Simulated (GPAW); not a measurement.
# A spectrum of BP on a coarse and a fine mesh

BP in the cubic space group F4̄3m, with a = 4.538 Å. Two runs with PBE in GPAW differ in the mesh of k-points. The plot shows ε₂, with Lorentzian lines of 0.30 eV full width. The finer run also keeps more bands (25 against 19), which lie too high to show in the plot.

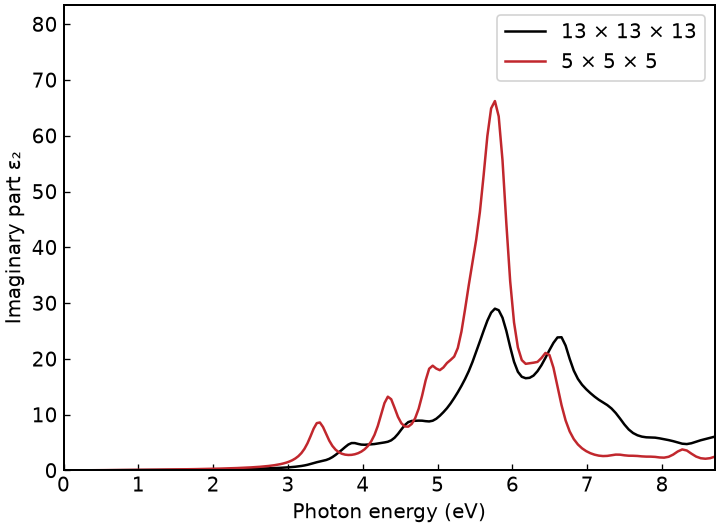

The two curves differ by up to 56 % of the tallest peak. The coarse mesh has a peak at 5.8 eV where the fine one gives less than two thirds of the height. With few points each transition shows as a line of its own, so such peaks belong largely to the sampling, not to the crystal.

Values given without a source come from calculations.

Wall times in the study that this comes from, which may hold more runs than are used here (GPAW, PBE, BP, 2 atoms, cutoff 500 eV), all on 1 thread of Arm Neoverse V2, shared host:

| run | k-mesh | local-field cutoff | wall time |
| --- | --- | --- | --- |
| SCF | 8×8×8 | – | 3.6 s |
| states at fixed density | 13×13×13 | – | 28 s |
| dielectric function | 13×13×13 | 60 eV | 3.9 s |
| states at fixed density | 5×5×5 | – | 3.2 s |
| dielectric function | 5×5×5 | 60 eV | 1.7 s |

Each time is that of one step. Some steps read the files of earlier runs, which need not all be listed here.
